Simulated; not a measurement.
# C4H6ClF: single-point calculation

- system: C4H6ClF, SMILES CC(Cl)=CCF
- method: RKS wB97M-V/STO-3G

The geometry comes from this level: PBE0-D4/def2-TZVP.

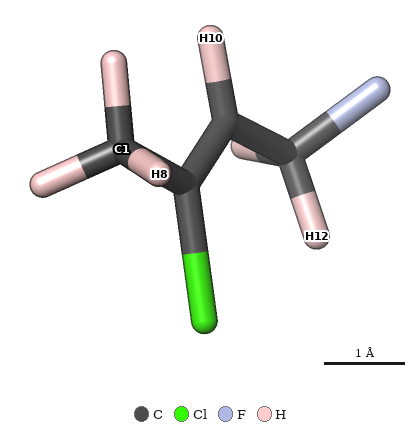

*The structure (stick view, seen at a tilt; atoms are numbered from 1 in the order of the input).*

Bond lengths as drawn: C–C 1.33 to 1.49 Å, C–Cl 1.74 Å, C–F 1.39 Å and C–H 1.09 to 1.10 Å.

Input file:
```yaml
crystal:
  periodic: [false, false, false]
  atoms:
    - {symbol: C, position_ang: [-1.897512, 0.106560, -0.473301]}
    - {symbol: C, position_ang: [-0.608190, -0.091270, 0.238620]}
    - {symbol: Cl, position_ang: [-0.801670, -0.594424, 1.892226]}
    - {symbol: C, position_ang: [0.597350, 0.073379, -0.290845]}
    - {symbol: C, position_ang: [1.904814, -0.124664, 0.380235]}
    - {symbol: F, position_ang: [2.733168, 0.954806, 0.109349]}
    - {symbol: H, position_ang: [-2.472944, -0.822246, -0.499068]}
    - {symbol: H, position_ang: [-2.507373, 0.852731, 0.042213]}
    - {symbol: H, position_ang: [-1.717852, 0.440042, -1.496023]}
    - {symbol: H, position_ang: [0.641422, 0.380358, -1.332063]}
    - {symbol: H, position_ang: [2.410237, -1.019787, 0.000159]}
    - {symbol: H, position_ang: [1.795449, -0.210584, 1.462598]}
basis:
  gaussian: {orbitals: STO-3G}
hamiltonian: {xc: {name: wB97M-V}}
scf: {lower_state_search: full}
```

Hardware: 4 threads of Intel Xeon @ 2.50GHz, 15 GiB of memory available, shared host.

Launched with:
```bash
dft run in.yaml --threads 4 --pin off --events-out ev --progress --plain --max-ram 10444MiB
```

What the program printed:
```
Functional definition: wB97M-V
  name "wB97M-V"
  cite "Mardirossian & Head-Gordon, J. Chem. Phys. 144, 214110 (2016) doi:10.1063/1.4952647"
  cite "Becke, J. Chem. Phys. 107, 8554 (1997) doi:10.1063/1.475007"
  cite "Vydrov & Van Voorhis, J. Chem. Phys. 133, 244103 (2010) doi:10.1063/1.3521275"
  # Of w^i u^j: cxij and so on, Table III.
  parameter omega = 0.3/bohr
  parameter cx = 0.15
  parameter cx01 = 1.007
  parameter cx10 = 0.259
  parameter css00 = 0.443
  parameter css04 = -1.437
  parameter css10 = -4.535
  parameter css20 = -3.390
  parameter css43 = 4.278
  parameter cos00 = 1.000
  parameter cos10 = 1.358
  parameter cos20 = 2.924
  parameter cos21 = -8.812
  parameter cos60 = -1.390
  parameter cos61 = 9.142
  parameter b = 6.0
  parameter c = 0.01
  gx(w, u) = 1 - cx + cx01*u + cx10*w
  gss(w, u) = css00 + css04*u^4 + css10*w + css20*w^2 + css43*w^4*u^3
  gos(w, u) = cos00 + cos10*w + (cos20 + cos21*u)*w^2 + (cos60 + cos61*u)*w^6
  exchange = spin_sum(e_x_unif_sr(omega)*gx(b97_w, b97_u_x)) + cx*exact_x_sr(omega) + exact_x_lr(omega)
  correlation = spin_sum(e_c_pw_mod_same_spin*gss(b97_w, b97_u_same))
      + integral(e_c_pw_mod_opposite_spin*gos(b97_w_opposite, b97_u_opposite)) + vv10(b, c)
541 factors; integrals over basis functions are off by at most 3.6e-5 eV
186 factors; integrals over basis functions are off by at most 1.3e-6 eV
mean field evaluation 1: about -19255.8267 eV, gradient 2.5e1 eV
mean field evaluation 2: about -19255.7551 eV, gradient 2.5e1 eV
mean field evaluation 4: about -19258.1783 eV, gradient 2.4e0 eV
mean field evaluation 8: about -19258.1967 eV, gradient 3.9e-2 eV
mean field -19258.19670015 eV, -707.7256750560 hartree, gradient 5.3e-5 eV, S^2 0.000000; 0 other end points of the search recorded, 0 dependent functions left out
reference -19258.19672729 eV, -707.7256760533 hartree; 28, 28 occupied and 12, 12 virtual orbitals, 541 factors
Total energy: -19258.19672729 eV, -707.7256760533 hartree
```

Summary:

```json
{"quantity": "outcome", "value": "converged"}
{"quantity": "total energy", "value": "−19258.1967 eV"}
{"quantity": "SCF solution under orbital rotations", "value": "stable"}
{"quantity": "wall time", "value": "3.5 s (CPU time 13 s)"}
{"quantity": "peak memory", "value": "0.2 GiB"}
```
